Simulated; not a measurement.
# B₂FH₃OSi: one molecule under many settings

Aim: run B₂FH₃OSi under a spread of inputs, and see what each costs and gives.

Computed with an electronic-structure code, Gaussian basis. Level: the settings change from run to run.

## Step 1: The relaxed structure

The structure was relaxed beforehand with PBE0-D4 in a triple-zeta def2 set.

8 atoms, charge 0, spin multiplicity 1.

Atoms are counted from 1 here; the program's logs count them from 0.

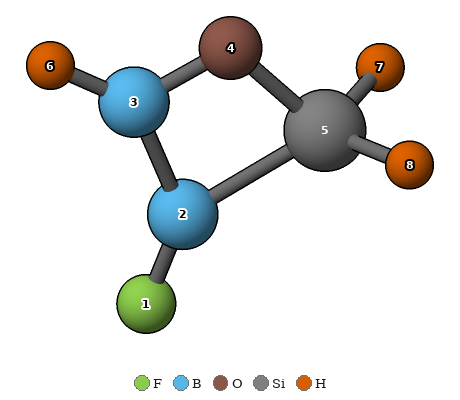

The geometry (fluorine green, boron blue, oxygen brown, silicon grey, hydrogen orange); atoms are numbered from 1 in the order of the file.

## Step 2: B97M-V/def2-mTZVPP

Options: density fitting with cc-pVTZ-jkfit, finite nuclei.

in.yaml reads:

```yaml
crystal:
  periodic: [false, false, false]
  atoms:
    - {symbol: F, position_ang: [-0.634572, -0.912059, 2.235563]}
    - {symbol: B, position_ang: [-0.229184, -0.367207, 1.119906]}
    - {symbol: B, position_ang: [0.848609, 0.890922, 0.568507]}
    - {symbol: O, position_ang: [0.644439, 0.766743, -0.775904]}
    - {symbol: Si, position_ang: [-0.499608, -0.512992, -0.897421]}
    - {symbol: H, position_ang: [1.607310, 1.712252, 0.996766]}
    - {symbol: H, position_ang: [-1.722136, -0.018941, -1.588749]}
    - {symbol: H, position_ang: [0.077344, -1.615718, -1.714568]}
basis:
  gaussian: {orbitals: def2-mTZVPP, fitting: {mean_field: cc-pVTZ-jkfit}, nuclear_model: gaussian}
hamiltonian: {xc: {name: B97M-V}}
output: {forces: true}
```

Run with:

```bash
dft run in.yaml --threads 2 --pin off --events-out ev --progress --plain --max-ram 4352MiB
```

Standard output:

```text
Functional definition: B97M-V
  name "B97M-V"
  cite "Mardirossian & Head-Gordon, J. Chem. Phys. 142, 074111 (2015) doi:10.1063/1.4907719"
  cite "Becke, J. Chem. Phys. 107, 8554 (1997) doi:10.1063/1.475007"
  cite "Vydrov & Van Voorhis, J. Chem. Phys. 133, 244103 (2010) doi:10.1063/1.3521275"
  # Of w^i u^j: cxij and so on, Table III.
  parameter cx00 = 1.000
  parameter cx01 = 1.308
  parameter cx02 = 1.901
  parameter cx10 = 0.416
  parameter cx11 = 3.070
  parameter css00 = 1.000
  parameter css02 = -1.855
  parameter css10 = -5.668
  parameter css32 = -20.497
  parameter css42 = -20.364
  parameter cos00 = 1.000
  parameter cos01 = 1.573
  parameter cos03 = -6.298
  parameter cos10 = 2.535
  parameter cos32 = -6.427
  parameter b = 6.0
  parameter c = 0.01
  gx(w, u) = cx00 + cx01*u + cx02*u^2 + (cx10 + cx11*u)*w
  gss(w, u) = css00 + css02*u^2 + css10*w + (css32*w^3 + css42*w^4)*u^2
  gos(w, u) = cos00 + cos01*u + cos03*u^3 + cos10*w + cos32*w^3*u^2
  exchange = spin_sum(e_x_unif_s*gx(b97_w, b97_u_x))
  correlation = spin_sum(e_c_pw_mod_same_spin*gss(b97_w, b97_u_same))
      + integral(e_c_pw_mod_opposite_spin*gos(b97_w_opposite, b97_u_opposite)) + vv10(b, c)
527 factors; integrals over basis functions are off by at most 2.8e-1 eV
mean field evaluation 1: about -14038.2927 eV, gradient 5.7e1 eV
mean field evaluation 2: about -14007.0669 eV, gradient 1.3e2 eV
mean field evaluation 4: about -14043.9203 eV, gradient 1.0e1 eV
mean field evaluation 8: about -14044.1110 eV, gradient 1.8e-1 eV
mean field evaluation 16: about -14044.1111 eV, gradient 1.5e-5 eV
mean field -14044.11112351 eV, -516.1115643484 hartree, gradient 1.5e-5 eV, S^2 0.000000; 0 other end points of the search recorded, 0 dependent functions left out
the calculation of the forces begins
reference -14044.11119588 eV, -516.1115670080 hartree; 22, 22 occupied and 106, 106 virtual orbitals, 527 factors
Total energy: -14044.11119588 eV, -516.1115670080 hartree
Atom 0 at    -0.634572    -0.912059     2.235563 Å, force     0.018706     0.028676    -0.095947 eV/Å
Atom 1 at    -0.229184    -0.367207     1.119906 Å, force     0.058358     0.057917     0.099162 eV/Å
Atom 2 at     0.848609     0.890922     0.568507 Å, force    -0.041803    -0.045385    -0.021564 eV/Å
Atom 3 at     0.644439     0.766743    -0.775904 Å, force     0.050677     0.054523     0.032328 eV/Å
Atom 4 at    -0.499608    -0.512992    -0.897421 Å, force    -0.066380    -0.077640     0.035592 eV/Å
Atom 5 at     1.607310     1.712252     0.996766 Å, force    -0.049380    -0.053769    -0.024079 eV/Å
Atom 6 at    -1.722136    -0.018941    -1.588749 Å, force     0.043874    -0.007902    -0.014776 eV/Å
Atom 7 at     0.077344    -1.615718    -1.714568 Å, force    -0.014051     0.043580    -0.010715 eV/Å
Dipole moment:    -0.128901    -0.148113     0.036214 e Å
```

Wall time 2.7 s (2 threads of INTEL XEON PLATINUM 8581C at 2.30GHz, shared host).

Largest force 0.129 eV/Å, dipole 0.96 D.

## Step 3: r2SCAN/6-31G*

Options: a point charge of -1.00 e beside it, D3(BJ) with three-body dispersion, high accuracy.

Edit in.yaml of step 2 so:

```diff
@@ -12,4 +12,5 @@
 basis:
-  gaussian: {orbitals: def2-mTZVPP, fitting: {mean_field: cc-pVTZ-jkfit}, nuclear_model: gaussian}
-hamiltonian: {xc: {name: B97M-V}}
+  gaussian: {orbitals: "6-31G*", point_charges: [{charge: -1.00, position_ang: [5.456, 0.933, 0.639]}]}
+hamiltonian: {xc: {name: r2SCAN}, dispersion: d3bjatm}
+accuracy: high
 output: {forces: true}
```

The command is unchanged.

Standard output:

```text
Functional definition: r2SCAN
  name "r2SCAN"
  cite "Furness, Kaplan, Ning, Perdew & Sun, J. Phys. Chem. Lett. 11, 8208 (2020) doi:10.1021/acs.jpclett.0c02405"
  cite "Furness, Kaplan, Ning, Perdew & Sun, J. Phys. Chem. Lett. 11, 9248 (2020) doi:10.1021/acs.jpclett.0c03077"
  parent r2scan
  parameter k0 = 0.174
  parameter k1 = 0.065
  parameter a1 = 4.9479
  exchange = r2scan_x(k0 = k0, k1 = k1, a1 = a1)
  correlation = r2scan_c
1869 factors; integrals over basis functions are off by at most 3.1e-9 eV
mean field evaluation 1: about -14036.0047 eV, gradient 4.8e1 eV
mean field evaluation 2: about -14011.0192 eV, gradient 1.2e2 eV
mean field evaluation 4: about -14039.9269 eV, gradient 8.1e0 eV
mean field evaluation 8: about -14040.0312 eV, gradient 6.9e-1 eV
mean field evaluation 16: about -14040.0327 eV, gradient 3.6e-5 eV
mean field -14040.03267853 eV, -515.9616842599 hartree, gradient 1.2e-8 eV, S^2 0.000000; 0 other end points of the search recorded, 0 dependent functions left out
the calculation of the forces begins
reference -14040.03267925 eV, -515.9616842866 hartree; 22, 22 occupied and 63, 63 virtual orbitals, 1869 factors
Total energy: -14040.07305577 eV, -515.9631680964 hartree
Atom 0 at    -0.634572    -0.912059     2.235563 Å, force    -0.249860    -0.291136     0.507397 eV/Å
Atom 1 at    -0.229184    -0.367207     1.119906 Å, force     0.276109     0.284724    -0.261352 eV/Å
Atom 2 at     0.848609     0.890922     0.568507 Å, force     0.297748     0.097151     0.530548 eV/Å
Atom 3 at     0.644439     0.766743    -0.775904 Å, force    -0.078748     0.149376    -0.596687 eV/Å
Atom 4 at    -0.499608    -0.512992    -0.897421 Å, force     0.076668    -0.147446     0.069712 eV/Å
Atom 5 at     1.607310     1.712252     0.996766 Å, force    -0.100297     0.000518    -0.001943 eV/Å
Atom 6 at    -1.722136    -0.018941    -1.588749 Å, force    -0.142455     0.017260    -0.141486 eV/Å
Atom 7 at     0.077344    -1.615718    -1.714568 Å, force    -0.047890    -0.080104    -0.124701 eV/Å
Dipole moment:     0.049627    -0.094676     0.115906 e Å
```

Wall time 4.2 s (2 threads of INTEL XEON PLATINUM 8581C at 2.30GHz, shared host).

Largest force 0.636 eV/Å, dipole 0.76 D.

## Step 4: B2PLYP/6-31G*

This run has the search for lower states set to off.

Edit in.yaml of step 3 so:

```diff
@@ -12,5 +12,5 @@
 basis:
-  gaussian: {orbitals: "6-31G*", point_charges: [{charge: -1.00, position_ang: [5.456, 0.933, 0.639]}]}
-hamiltonian: {xc: {name: r2SCAN}, dispersion: d3bjatm}
-accuracy: high
+  gaussian: {orbitals: "6-31G*"}
+hamiltonian: {xc: {name: B2PLYP}}
+scf: {lower_state_search: off}
 output: {forces: true}
```

Launched as before.

Standard output:

```text
Functional definition: B2PLYP
  name "B2PLYP"
  cite "Grimme, J. Chem. Phys. 124, 034108 (2006) doi:10.1063/1.2148954"
  cite "Becke, Phys. Rev. A 38, 3098 (1988) doi:10.1103/PhysRevA.38.3098"
  cite "Lee, Yang & Parr, Phys. Rev. B 37, 785 (1988) doi:10.1103/PhysRevB.37.785"
  parameter a = 0.53
  parameter c = 0.27
  exchange = (1 - a)*b88_x + a*exact_x
  correlation = (1 - c)*lyp_c + c*(mp2_os + mp2_ss)
these checks for a lower state are left out or cut short: starts, cluster_reference, orbital_swaps, neighbouring_geometries, increment
794 factors; integrals over basis functions are off by at most 9.9e-4 eV
mean field evaluation 1: about -14025.9924 eV, gradient 4.3e1 eV
mean field evaluation 2: about -14026.3583 eV, gradient 4.3e1 eV
mean field evaluation 4: about -14029.5632 eV, gradient 4.5e0 eV
mean field evaluation 8: about -14029.6158 eV, gradient 3.9e-1 eV
mean field evaluation 16: about -14029.6162 eV, gradient 3.9e-5 eV
mean field -14029.61617629 eV, -515.5788848632 hartree, gradient 2.9e-6 eV, S^2 0.000000; 0 other end points of the search recorded, 0 dependent functions left out
9 core orbitals not correlated: weight in the atoms' cores, before any rotation towards them, 1.000 or more for the frozen orbitals, at most 0.000 for the correlated occupied ones
reference -14029.61632027 eV, -515.5788901544 hartree; 13, 13 occupied and 63, 63 virtual orbitals, 794 factors
second order -19.23483749 eV of doubles, -0.00000000 eV of singles
the calculation of the forces begins
Total energy: -14034.80972639 eV, -515.7697443091 hartree
Atom 0 at    -0.634572    -0.912059     2.235563 Å, force    -0.156855    -0.207717     0.392801 eV/Å
Atom 1 at    -0.229184    -0.367207     1.119906 Å, force     0.210410     0.259639    -0.285844 eV/Å
Atom 2 at     0.848609     0.890922     0.568507 Å, force     0.079234     0.055129     0.433984 eV/Å
Atom 3 at     0.644439     0.766743    -0.775904 Å, force     0.322231     0.388787    -0.325973 eV/Å
Atom 4 at    -0.499608    -0.512992    -0.897421 Å, force    -0.398779    -0.432913    -0.209882 eV/Å
Atom 5 at     1.607310     1.712252     0.996766 Å, force    -0.045393    -0.048806    -0.030033 eV/Å
Atom 6 at    -1.722136    -0.018941    -1.588749 Å, force     0.024384    -0.033553     0.010382 eV/Å
Atom 7 at     0.077344    -1.615718    -1.714568 Å, force    -0.035232     0.019435     0.014565 eV/Å
Dipole moment:    -0.162636    -0.187230     0.050148 e Å
Checks for a lower state left out: starts, cluster_reference, orbital_swaps, neighbouring_geometries, increment
```

Run time: 2.3 s. Hardware: 2 threads of INTEL XEON PLATINUM 8581C at 2.30GHz, shared host.

Largest force 0.625 eV/Å, dipole 1.22 D.

## Step 5: PBE-QIDH/cc-pVDZ

Options: charge -1, multiplicity 2.

Edit in.yaml of step 4 so:

```diff
@@ -12,5 +12,6 @@
 basis:
-  gaussian: {orbitals: "6-31G*"}
-hamiltonian: {xc: {name: B2PLYP}}
-scf: {lower_state_search: off}
+  gaussian: {orbitals: cc-pVDZ}
+total_charge: -1
+magnetization: {spin_polarized: true, initial_magnetization: 1}
+hamiltonian: {xc: {name: PBE-QIDH}}
 output: {forces: true}
```

Launched as before.

Standard output:

```text
Functional definition: PBE-QIDH
  name "PBE-QIDH"
  cite "Brémond, Sancho-García, Pérez-Jiménez & Adamo, J. Chem. Phys. 141, 031101 (2014) doi:10.1063/1.4890314"
  cite "Perdew, Burke & Ernzerhof, Phys. Rev. Lett. 77, 3865 (1996) doi:10.1103/PhysRevLett.77.3865"
  parameter a = 3^(-1/3)
  parameter c = 1/3
  exchange = (1 - a)*pbe_x + a*exact_x
  correlation = (1 - c)*pbe_c + c*(mp2_os + mp2_ss)
831 factors; integrals over basis functions are off by at most 7.8e-4 eV
mean field evaluation 1: about -14022.1732 eV, gradient 1.5e1 eV
mean field evaluation 2: about -14022.3096 eV, gradient 1.5e1 eV
mean field evaluation 4: about -14023.7100 eV, gradient 2.6e0 eV
mean field evaluation 8: about -14023.7616 eV, gradient 3.5e-1 eV
mean field evaluation 16: about -14023.7663 eV, gradient 1.5e-3 eV
mean field -14023.76631382 eV, -515.3639063827 hartree, gradient 1.2e-6 eV, S^2 0.757041; 0 other end points of the search recorded, 0 dependent functions left out
9 core orbitals not correlated: weight in the atoms' cores, before any rotation towards them, 1.000 or more for the frozen orbitals, at most 0.000 for the correlated occupied ones
reference -14023.76632587 eV, -515.3639068257 hartree; 14, 13 occupied and 66, 67 virtual orbitals, 831 factors
second order -19.50589807 eV of doubles, -0.00000000 eV of singles
the calculation of the forces begins
mean field evaluation 32: about -14023.7663 eV, gradient 1.2e-6 eV
Total energy: -14030.26829190 eV, -515.6028496699 hartree
Atom 0 at    -0.634572    -0.912059     2.235563 Å, force    -1.141159    -1.498515     2.694810 eV/Å
Atom 1 at    -0.229184    -0.367207     1.119906 Å, force     1.780531     2.199185    -2.442019 eV/Å
Atom 2 at     0.848609     0.890922     0.568507 Å, force    -1.628949    -1.981951     1.854264 eV/Å
Atom 3 at     0.644439     0.766743    -0.775904 Å, force     0.581194     0.891373    -2.999488 eV/Å
Atom 4 at    -0.499608    -0.512992    -0.897421 Å, force     0.113462    -0.027196     1.966814 eV/Å
Atom 5 at     1.607310     1.712252     0.996766 Å, force     0.433616     0.481086     0.096403 eV/Å
Atom 6 at    -1.722136    -0.018941    -1.588749 Å, force    -0.202957     0.086531    -0.576052 eV/Å
Atom 7 at     0.077344    -1.615718    -1.714568 Å, force     0.064260    -0.150512    -0.594732 eV/Å
Dipole moment:    -0.247580    -0.264584    -0.183238 e Å
```

Wall time 4.4 s (2 threads of INTEL XEON PLATINUM 8581C at 2.30GHz, shared host).

Largest force 3.738 eV/Å, ⟨S²⟩ 0.757.

(Part 1 of 2 ends here.)

Hardware for the timed runs behind this: 2 threads of Intel Xeon Platinum 8581C. The machines were shared with other jobs. The program was a development build.
